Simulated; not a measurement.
# MgNH (singlet): from Hartree-Fock to the top rungs at distance N1–Mg2 = 1.478 Å, 6-31G

Aim: climb from Hartree-Fock through coupled cluster and multireference methods for MgNH (singlet) at one geometry and basis, and see what each rung misses.

The runs use an electronic-structure code, Gaussian basis; 6-31G, core rule «outside noble gas», up to 6 orbitals frozen.

To be run: UHF; CCSD(T) on RHF; CCSD(T) on UHF; BCCD(T) on RHF; CISD; CCSDT(Q) on RHF; CCSDT(Q) on UHF; CCSDTQ on RHF; CCSDTQ on UHF; CASSCF and MRCISD+Q, 2 electrons in 2 orbitals; CASSCF and NEVPT2, 2 electrons in 2 orbitals; Full CI.

41 further runs of the same task are left out: 14 for a known fault of the program, 22 that didn't finish, 5 set aside as unsound or not needed.

**1. What is computed**

The geometry derives from a PBE0/def2-TZVP stationary point (not a proven minimum). One bond is set to the value named and the two fragments are kept rigid.

3 atoms, charge 0, spin multiplicity 1.

Atoms are counted from 1 here; the program's logs count them from 0.

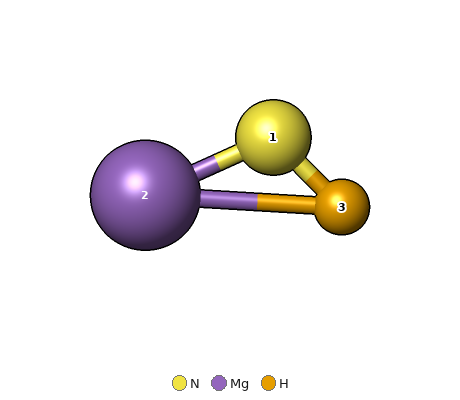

The geometry (nitrogen yellow, magnesium purple, hydrogen amber); atoms are numbered from 1 in the order of the file.

In the tables R marks a restricted determinant and U an unrestricted one; 'pair' is the active space of 2 electrons in 2 orbitals; energies count from the table's Hartree-Fock row.

**2. UHF**

in.yaml

```yaml
crystal:
  periodic: [false, false, false]
  atoms:
    - {symbol: N, position_ang: [0.000000, -0.100371, 0.899255]}
    - {symbol: Mg, position_ang: [0.000000, 0.023385, -0.573555]}
    - {symbol: H, position_ang: [0.000000, 0.830891, 1.334069]}
basis:
  gaussian: {orbitals: 6-31G}
magnetization: {spin_polarized: true, initial_magnetization: 0}
hamiltonian: {xc: hf}
output: {orbitals: {seedname: orbitals}}
```

Launch:

```bash
dft run in.yaml --threads 1 --pin off --events-out ev --progress --plain --max-ram 2393MiB
```

Output:

```text
Functional definition: HF
  name "HF"
  cite "Fock, Z. Phys. 61, 126 (1930) doi:10.1007/BF01340294"
  parent pbe
  exchange = exact_x
  correlation = 0
301 factors; integrals over basis functions are off by at most 2.4e-4 eV
mean field evaluation 1: about -6914.3682 eV, gradient 3.6e1 eV
mean field evaluation 2: about -6914.4161 eV, gradient 3.6e1 eV
mean field evaluation 4: about -6921.1124 eV, gradient 4.6e0 eV
mean field evaluation 8: about -6921.3191 eV, gradient 9.0e-2 eV
mean field evaluation 16: about -6921.3937 eV, gradient 8.4e-1 eV
mean field evaluation 32: about -6921.7901 eV, gradient 5.5e0 eV
mean field evaluation 64: about -6921.8292 eV, gradient 8.1e0 eV
mean field evaluation 96: about -6917.1779 eV, gradient 6.3e0 eV
mean field evaluation 128: about -6918.4105 eV, gradient 5.1e0 eV
mean field evaluation 160: about -6921.2549 eV, gradient 8.0e-1 eV
mean field -6923.13999849 eV, -254.4207022717 hartree, gradient 2.1e-5 eV, S^2 0.946852; 6 other end points of the search recorded, 0 dependent functions left out
reference -6923.13999849 eV, -254.4207022717 hartree; 10, 10 occupied and 14, 14 virtual orbitals, 301 factors
Total energy: -6923.13999849 eV, -254.4207022717 hartree
```

Run time: 0.43 s. Hardware: 1 thread of Arm Neoverse V2, shared host.

From the report: ⟨S²⟩ of the determinant 0.947 (pure singlet: 0.00). The determinant is far from a pure spin state, so its energy mixes those of several spin states (harmless only where they are near-degenerate, as at dissociation).

The unrestricted solution breaks the spin symmetry, so the restricted determinant is unstable here.

**3. CCSD(T) on RHF**

Edit in.yaml of step 2 so:

```diff
@@ -8,4 +8,3 @@
   gaussian: {orbitals: 6-31G}
-magnetization: {spin_polarized: true, initial_magnetization: 0}
-hamiltonian: {xc: hf}
-output: {orbitals: {seedname: orbitals}}
+magnetization: {spin_polarized: false}
+correlation: {method: ccsd_t, electrons: outside_noble_gas}
```

Launched as before.

Output, shortened:

```text
Functional definition: HF
  name "HF"
  cite "Fock, Z. Phys. 61, 126 (1930) doi:10.1007/BF01340294"
  parent pbe
[...]
301 factors; integrals over basis functions are off by at most 2.4e-4 eV
[...]
mean field -6921.31947846 eV, -254.3537993944 hartree, gradient 6.5e-6 eV, S^2 0.000000; 5 other end points of the search recorded, 0 dependent functions left out; unrestricted orbitals would lower it
determinant -6921.31947846 eV, -254.3537993944 hartree, with singles and doubles -6926.15390848 eV, -254.5314614211 hartree
determinant -6916.56163733 eV, -254.1789519582 hartree, with singles and doubles -6919.78990763 eV, -254.2975887032 hartree
unrestricted determinant -6923.13999847 eV, -254.4207022709 hartree, S^2 0.9469
6 core orbitals not correlated: weight in the atoms' cores, before any rotation towards them, 0.998 or more for the frozen orbitals, at most 0.001 for the correlated occupied ones
reference -6921.31947846 eV, -254.3537993944 hartree; 4, 4 occupied and 14, 14 virtual orbitals, 301 factors
second order -4.68124647 eV of doubles, -0.00000000 eV of singles
cycle   1  -4.83827703 eV  change   -3.8e-3 eV  update   4.6e-3
[...]
cycle  10  -4.84205320 eV  change   -3.5e-6 eV  update   1.2e-6
perturbative correction -0.28069431 eV, -0.0103153255 hartree
Total energy: -6926.44222597 eV, -254.5420568931 hartree
```

Run time: 0.81 s. Hardware: 1 thread of Arm Neoverse V2, shared host.

From the report: correlation -5.1227 eV; T1 0.049; largest double amplitude 0.29.

**4. CCSD(T) on UHF**

Edit in.yaml of step 3 so:

```diff
@@ -8,3 +8,3 @@
   gaussian: {orbitals: 6-31G}
-magnetization: {spin_polarized: false}
+magnetization: {spin_polarized: true, initial_magnetization: 0}
 correlation: {method: ccsd_t, electrons: outside_noble_gas}
```

Same command.

Output, shortened:

```text
Functional definition: HF
  name "HF"
  cite "Fock, Z. Phys. 61, 126 (1930) doi:10.1007/BF01340294"
  parent pbe
[...]
301 factors; integrals over basis functions are off by at most 2.4e-4 eV
[...]
mean field -6923.13999849 eV, -254.4207022717 hartree, gradient 2.1e-6 eV, S^2 0.946852; 13 other end points of the search recorded, 0 dependent functions left out
determinant -6923.13999849 eV, -254.4207022717 hartree, with singles and doubles -6926.10727676 eV, -254.5297477367 hartree
determinant -6922.31975972 eV, -254.3905590530 hartree, with singles and doubles -6925.08737142 eV, -254.4922669067 hartree
determinant -6919.97718852 eV, -254.3044711491 hartree, with singles and doubles -6923.97028378 eV, -254.4512146934 hartree
determinant -6921.31947846 eV, -254.3537993944 hartree, with singles and doubles -6926.15604536 eV, -254.5315399500 hartree
6 core orbitals not correlated: weight in the atoms' cores, before any rotation towards them, 0.997 or more for the frozen orbitals, at most 0.002 for the correlated occupied ones
reference -6923.13999849 eV, -254.4207022717 hartree; 4, 4 occupied and 14, 14 virtual orbitals, 301 factors
second order -2.48452443 eV of doubles, -0.00000000 eV of singles
cycle   1  -2.97160611 eV  change   -4.3e-3 eV  update   1.2e-2
[...]
cycle  16  -3.08735339 eV  change    6.5e-6 eV  update   2.3e-6
perturbative correction -0.11972302 eV, -0.0043997400 hartree
Total energy: -6926.34707490 eV, -254.5385601559 hartree
```

Run time: 1.1 s. Hardware: 1 thread of Arm Neoverse V2, shared host.

From the report: ⟨S²⟩ of the determinant 0.947 (pure singlet: 0.00); correlation -3.2071 eV; T1 0.096; largest double amplitude 0.19. The determinant is far from a pure spin state, so its energy mixes those of several spin states (harmless only where they are near-degenerate, as at dissociation).

**5. BCCD(T) on RHF**

Edit in.yaml of step 4 so:

```diff
@@ -8,3 +8,3 @@
   gaussian: {orbitals: 6-31G}
-magnetization: {spin_polarized: true, initial_magnetization: 0}
-correlation: {method: ccsd_t, electrons: outside_noble_gas}
+magnetization: {spin_polarized: false}
+correlation: {method: bccd_t, electrons: outside_noble_gas}
```

Launched as before.

Output, shortened:

```text
Functional definition: HF
  name "HF"
  cite "Fock, Z. Phys. 61, 126 (1930) doi:10.1007/BF01340294"
  parent pbe
[...]
301 factors; integrals over basis functions are off by at most 2.4e-4 eV
[...]
mean field -6921.31947846 eV, -254.3537993944 hartree, gradient 6.5e-6 eV, S^2 0.000000; 5 other end points of the search recorded, 0 dependent functions left out; unrestricted orbitals would lower it
determinant -6921.31947846 eV, -254.3537993944 hartree, with singles and doubles -6926.15390848 eV, -254.5314614211 hartree
determinant -6916.56163733 eV, -254.1789519582 hartree, with singles and doubles -6919.78990763 eV, -254.2975887032 hartree
unrestricted determinant -6923.13999847 eV, -254.4207022709 hartree, S^2 0.9469
6 core orbitals not correlated: weight in the atoms' cores, before any rotation towards them, 0.998 or more for the frozen orbitals, at most 0.001 for the correlated occupied ones
reference -6921.31947846 eV, -254.3537993944 hartree; 4, 4 occupied and 14, 14 virtual orbitals, 301 factors
second order -4.68124647 eV of doubles, -0.00000000 eV of singles
cycle   1  -4.73693552 eV  change    9.7e-2 eV  update   7.0e-2
[...]
cycle  13  -4.77395037 eV  change   -1.1e-6 eV  update   1.4e-6
perturbative correction -0.32544323 eV, -0.0119598181 hartree
Total energy: -6926.41887206 eV, -254.5411986527 hartree
```

Wall time 0.39 s (1 thread of Arm Neoverse V2, shared host).

From the report: correlation -5.0994 eV; largest double amplitude 0.29.

**6. CISD**

Edit in.yaml of step 5 so:

```diff
@@ -8,3 +8,2 @@
   gaussian: {orbitals: 6-31G}
-magnetization: {spin_polarized: false}
-correlation: {method: bccd_t, electrons: outside_noble_gas}
+correlation: {active_space: {ras: {orbitals: [4, 0, 14], electrons: 8, max_holes: 2, max_particles: 2}, fixed_orbitals: true}}
```

Same command.

Output:

```text
Functional definition: HF
  name "HF"
  cite "Fock, Z. Phys. 61, 126 (1930) doi:10.1007/BF01340294"
  parent pbe
  exchange = exact_x
  correlation = 0
301 factors; integrals over basis functions are off by at most 2.4e-4 eV
mean field evaluation 1: about -6914.3682 eV, gradient 5.0e1 eV
mean field evaluation 2: about -6914.4161 eV, gradient 5.0e1 eV
mean field evaluation 4: about -6921.1124 eV, gradient 6.4e0 eV
mean field evaluation 8: about -6921.3191 eV, gradient 1.3e-1 eV
mean field evaluation 16: about -6916.5650 eV, gradient 1.5e-1 eV
mean field evaluation 32: about -6916.5650 eV, gradient 1.5e-1 eV
mean field -6921.31947846 eV, -254.3537993944 hartree, gradient 6.5e-6 eV, S^2 0.000000; 5 other end points of the search recorded, 0 dependent functions left out
reference -6921.31947846 eV, -254.3537993944 hartree; 10, 10 occupied and 14, 14 virtual orbitals, 301 factors
state -6925.74876958 eV, -254.5165728411 hartree
Total energy: -6925.74876958 eV, -254.5165728411 hartree
```

Wall time 0.36 s (1 thread of Arm Neoverse V2, shared host).

From the report: 2,315 determinants.

**7. CCSDT(Q) on RHF**

Edit in.yaml of step 6 so:

```diff
@@ -8,2 +8,3 @@
   gaussian: {orbitals: 6-31G}
-correlation: {active_space: {ras: {orbitals: [4, 0, 14], electrons: 8, max_holes: 2, max_particles: 2}, fixed_orbitals: true}}
+magnetization: {spin_polarized: false}
+correlation: {method: ccsdt_q, electrons: outside_noble_gas}
```

Launched as before.

Output, shortened:

```text
Functional definition: HF
  name "HF"
  cite "Fock, Z. Phys. 61, 126 (1930) doi:10.1007/BF01340294"
  parent pbe
[...]
519 factors; integrals over basis functions are off by at most 1.4e-7 eV
[...]
mean field -6921.31958477 eV, -254.3538033015 hartree, gradient 6.5e-6 eV, S^2 0.000000; 5 other end points of the search recorded, 0 dependent functions left out; unrestricted orbitals would lower it
determinant -6921.31958477 eV, -254.3538033015 hartree, with singles and doubles -6926.15403387 eV, -254.5314660287 hartree
determinant -6916.56179852 eV, -254.1789578818 hartree, with singles and doubles -6919.79008988 eV, -254.2975954010 hartree
unrestricted determinant -6923.14014576 eV, -254.4207076839 hartree, S^2 0.9469
6 core orbitals not correlated: weight in the atoms' cores, before any rotation towards them, 0.998 or more for the frozen orbitals, at most 0.001 for the correlated occupied ones
reference -6921.31958477 eV, -254.3538033015 hartree; 4, 4 occupied and 14, 14 virtual orbitals, 519 factors
second order -4.68128475 eV of doubles, -0.00000000 eV of singles
cycle   1  -4.22315957 eV  change    4.6e-1 eV  update   1.9e-1
[...]
cycle  19  -5.11126186 eV  change   -2.4e-7 eV  update   4.0e-7
perturbative correction -0.05352272 eV, -0.0019669238 hartree
Total energy: -6926.48436936 eV, -254.5436056341 hartree
```

It took 0.75 s on 1 thread of Arm Neoverse V2, shared host.

From the report: correlation -5.1648 eV; T1 0.048; largest double amplitude 0.33.

**8. CCSDT(Q) on UHF**

Edit in.yaml of step 7 so:

```diff
@@ -8,3 +8,3 @@
   gaussian: {orbitals: 6-31G}
-magnetization: {spin_polarized: false}
+magnetization: {spin_polarized: true, initial_magnetization: 0}
 correlation: {method: ccsdt_q, electrons: outside_noble_gas}
```

Launched as before.

Output, shortened:

```text
Functional definition: HF
  name "HF"
  cite "Fock, Z. Phys. 61, 126 (1930) doi:10.1007/BF01340294"
  parent pbe
[...]
519 factors; integrals over basis functions are off by at most 1.4e-7 eV
[...]
mean field -6923.14014577 eV, -254.4207076841 hartree, gradient 2.3e-6 eV, S^2 0.946856; 13 other end points of the search recorded, 0 dependent functions left out
determinant -6923.14014577 eV, -254.4207076841 hartree, with singles and doubles -6926.10741018 eV, -254.5297526400 hartree
determinant -6922.31990977 eV, -254.3905645672 hartree, with singles and doubles -6925.08751454 eV, -254.4922721665 hartree
determinant -6919.97733568 eV, -254.3044765570 hartree, with singles and doubles -6923.97033071 eV, -254.4512164179 hartree
determinant -6921.31958477 eV, -254.3538033015 hartree, with singles and doubles -6926.15617029 eV, -254.5315445407 hartree
6 core orbitals not correlated: weight in the atoms' cores, before any rotation towards them, 0.997 or more for the frozen orbitals, at most 0.002 for the correlated occupied ones
reference -6923.14014577 eV, -254.4207076841 hartree; 4, 4 occupied and 14, 14 virtual orbitals, 519 factors
second order -2.48453150 eV of doubles, -0.00000000 eV of singles
cycle   1  -2.66694367 eV  change   -1.8e-1 eV  update   7.1e-2
[...]
cycle  31  -3.29917159 eV  change    1.3e-7 eV  update   3.4e-7
perturbative correction -0.05206772 eV, -0.0019134534 hartree
Total energy: -6926.49138508 eV, -254.5438634573 hartree
```

Run time: 3.4 s. Hardware: 1 thread of Arm Neoverse V2, shared host.

From the report: ⟨S²⟩ of the determinant 0.947 (pure singlet: 0.00); correlation -3.3512 eV; T1 0.135; largest double amplitude 0.37. The determinant is far from a pure spin state, so its energy mixes those of several spin states (harmless only where they are near-degenerate, as at dissociation).

[end of part 1 of 2]
